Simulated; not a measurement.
# Migration path: V_C in MgAl₂C₂

A C vacancy in MgAl₂C₂ (P3̄m1), in a supercell of 90 atoms. A path for a C atom between two relaxed sites was found by the nudged elastic band method with five images, the highest of which climbs to the saddle (PBEsol). Points are images; the line only guides the eye.

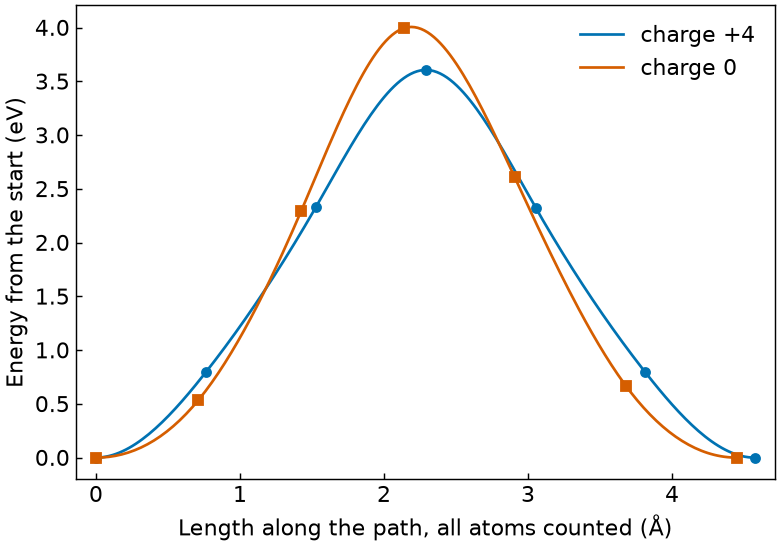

The hop is easiest in charge state +4 and hardest in 0. The barrier in charge state +4 is 3.61 eV, the same both ways to within 0.01 eV. At the highest image the moving C atom is 1.88 Å from its nearest neighbour, an Al atom, against 1.97 Å at the start. The barrier in charge state 0 is 3.99 eV, the same both ways to within 0.01 eV. With an assumed attempt frequency of 10¹³ per second, that means practically no hops at 400 K in charge state +4. Charged cells stand in a uniform background. The host's structure is taken as given; whether MgAl₂C₂ has it at room conditions isn't tested.

Unless a measurement is named, the values are calculated.

Wall times of the underlying runs (nudged elastic band, PBEsol, Mg18Al36C35, 89 atoms, k-mesh 1×1×1, cutoff 420 eV), all on 1 × NVIDIA GB200 (shared by up to 2 runs) with 32 threads of Arm Neoverse V2, shared host:

| charge | wall time |
| --- | --- |
| +4 | 15 s |
| 0 | 16 s |
